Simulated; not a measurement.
**Run report: C7H6O5SW, single-point calculation**

The run: single-point calculation of C7H6O5SW (W(SMe2)(CO)5). Method and program: RKS SVWN5/def2-SVP.

The geometry comes from this level: PBE-D4/def2-SVP. Figures and captions count atoms from 1; the log counts them from 0 in places.

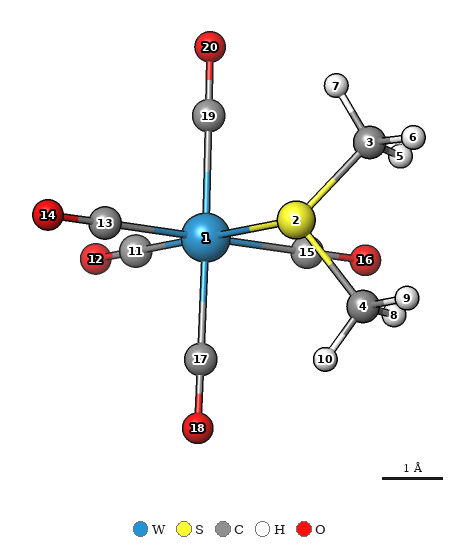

Figure 1. The structure (ball-and-stick view, seen at a tilt; atoms are numbered from 1 in the order of the input). Sticks mark near contacts.

**The input**
```yaml
crystal:
  periodic: [false, false, false]
  atoms:
    - {symbol: W, position_ang: [0.545862, -0.017389, -1.129772]}
    - {symbol: S, position_ang: [0.385785, -0.001478, 1.467502]}
    - {symbol: C, position_ang: [-0.729296, -1.364598, 1.946094]}
    - {symbol: C, position_ang: [-0.669245, 1.412664, 1.933959]}
    - {symbol: H, position_ang: [-1.684188, -1.300825, 1.389915]}
    - {symbol: H, position_ang: [-0.907431, -1.327968, 3.038313]}
    - {symbol: H, position_ang: [-0.213595, -2.307257, 1.686340]}
    - {symbol: H, position_ang: [-1.625278, 1.386420, 1.376668]}
    - {symbol: H, position_ang: [-0.850238, 1.392153, 3.026132]}
    - {symbol: H, position_ang: [-0.112437, 2.329855, 1.668025]}
    - {symbol: C, position_ang: [0.670885, -0.032072, -3.132060]}
    - {symbol: O, position_ang: [0.731703, -0.040620, -4.296266]}
    - {symbol: C, position_ang: [2.609564, -0.038722, -0.996748]}
    - {symbol: O, position_ang: [3.769073, -0.049644, -0.938736]}
    - {symbol: C, position_ang: [-1.508462, 0.007480, -1.221635]}
    - {symbol: O, position_ang: [-2.672595, 0.023073, -1.250495]}
    - {symbol: C, position_ang: [0.583472, 2.043865, -1.151064]}
    - {symbol: O, position_ang: [0.607171, 3.206521, -1.167660]}
    - {symbol: C, position_ang: [0.536203, -2.079233, -1.123711]}
    - {symbol: O, position_ang: [0.533060, -3.242236, -1.124802]}
basis:
  gaussian: {orbitals: def2-SVP}
hamiltonian: {xc: {name: SVWN5}}
accuracy: high
scf: {omitted_lower_state_checks: [starts]}
output: {forces: true}
```

Launch command:
```bash
dft run in.yaml --threads 4 --pin off --events-out ev --progress --plain --max-ram 6963MiB
```

**The program's output**
```
Functional definition: SVWN5
  name "SVWN5"
  cite "Dirac, Proc. Camb. Phil. Soc. 26, 376 (1930) doi:10.1017/S0305004100016108"
  cite "Slater, Phys. Rev. 81, 385 (1951) doi:10.1103/PhysRev.81.385"
  cite "Vosko, Wilk & Nusair, Can. J. Phys. 58, 1200 (1980) doi:10.1139/p80-159"
  exchange = slater_x
  correlation = vwn5_c
these checks for a lower state are left out or cut short: starts
5795 factors; integrals over basis functions are off by at most 1.8e-8 eV
mean field evaluation 1: about -30043.9294 eV, gradient 8.9e1 eV
mean field evaluation 2: about -30015.0607 eV, gradient 1.4e2 eV
mean field evaluation 4: about -30059.5513 eV, gradient 3.0e1 eV
mean field evaluation 8: about -30061.4555 eV, gradient 5.3e-1 eV
mean field evaluation 16: about -30061.4508 eV, gradient 4.1e-3 eV
mean field evaluation 32: about -30061.4508 eV, gradient 2.6e-8 eV
mean field -30061.45081914 eV, -1104.7379412202 hartree, gradient 2.6e-8 eV, S^2 0.000000; 0 other end points of the search recorded, 0 dependent functions left out
the calculation of the forces begins
reference -30061.45082632 eV, -1104.7379414841 hartree; 59, 59 occupied and 189, 189 virtual orbitals, 5795 factors
Total energy: -30061.45082632 eV, -1104.7379414841 hartree
Atom 0 at     0.545862    -0.017389    -1.129772 Å, force    -0.018362     0.000568    -0.045391 eV/Å
Atom 1 at     0.385785    -0.001478     1.467502 Å, force    -0.428195     0.009580    -0.109167 eV/Å
Atom 2 at    -0.729296    -1.364598     1.946094 Å, force     0.279406     0.409026    -0.129065 eV/Å
Atom 3 at    -0.669245     1.412664     1.933959 Å, force     0.259807    -0.422134    -0.126075 eV/Å
Atom 4 at    -1.684188    -1.300825     1.389915 Å, force    -0.082012     0.030317    -0.087844 eV/Å
Atom 5 at    -0.907431    -1.327968     3.038313 Å, force     0.002386     0.017103     0.076638 eV/Å
Atom 6 at    -0.213595    -2.307257     1.686340 Å, force     0.058564    -0.081368    -0.052214 eV/Å
Atom 7 at    -1.625278     1.386420     1.376668 Å, force    -0.082568    -0.027448    -0.086439 eV/Å
Atom 8 at    -0.850238     1.392153     3.026132 Å, force     0.001429    -0.016490     0.076799 eV/Å
Atom 9 at    -0.112437     2.329855     1.668025 Å, force     0.061443     0.078331    -0.052706 eV/Å
Atom 10 at     0.670885    -0.032072    -3.132060 Å, force     0.024539    -0.002784    -0.379804 eV/Å
Atom 11 at     0.731703    -0.040620    -4.296266 Å, force    -0.047102     0.006344     0.857753 eV/Å
Atom 12 at     2.609564    -0.038722    -0.996748 Å, force     0.386852    -0.003529     0.000427 eV/Å
Atom 13 at     3.769073    -0.049644    -0.938736 Å, force    -0.850740     0.007330    -0.038996 eV/Å
Atom 14 at    -1.508462     0.007480    -1.221635 Å, force    -0.376914     0.006423     0.018021 eV/Å
Atom 15 at    -2.672595     0.023073    -1.250495 Å, force     0.831475    -0.012172     0.037196 eV/Å
Atom 16 at     0.583472     2.043865    -1.151064 Å, force     0.005448     0.376859     0.000687 eV/Å
Atom 17 at     0.607171     3.206521    -1.167660 Å, force    -0.020143    -0.838115     0.023082 eV/Å
Atom 18 at     0.536203    -2.079233    -1.123711 Å, force    -0.004481    -0.376348     0.005595 eV/Å
Atom 19 at     0.533060    -3.242236    -1.124802 Å, force    -0.000831     0.838507     0.011502 eV/Å
Dipole moment:    -0.402398     0.014383     1.105357 e Å
Checks for a lower state left out: starts
```

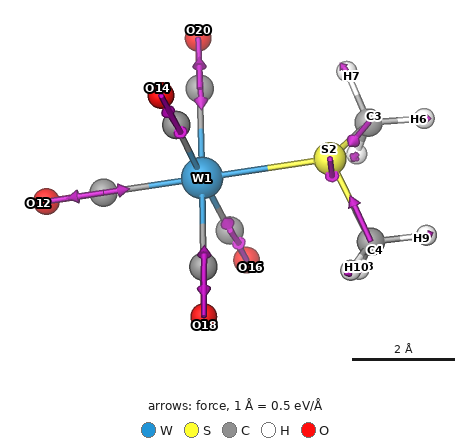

Figure 2. Forces on the atoms as pink arrows (ball-and-stick view, seen at a tilt; atoms are numbered from 1 in the order of the input); the smallest are left out. The largest act on O12 (0.86 eV/Å); O14 (0.85 eV/Å); O18, O20 (0.84 eV/Å); O16 (0.83 eV/Å), among others. The geometry is not a stationary point of this energy.

**Results in brief**

| quantity | value |
| --- | --- |
| outcome | converged |
| total energy | −30061.4508 eV |
| SCF solution under orbital rotations | stable |
| largest force (length of the vector) | 0.859 eV/Å |
| dipole moment | 5.65 D |
| hardware | 4 threads of Arm Neoverse V2, 23 GiB of memory available, shared host |
| wall time | 28 s (CPU time 1.8 min) |
| peak memory | 2 GiB |
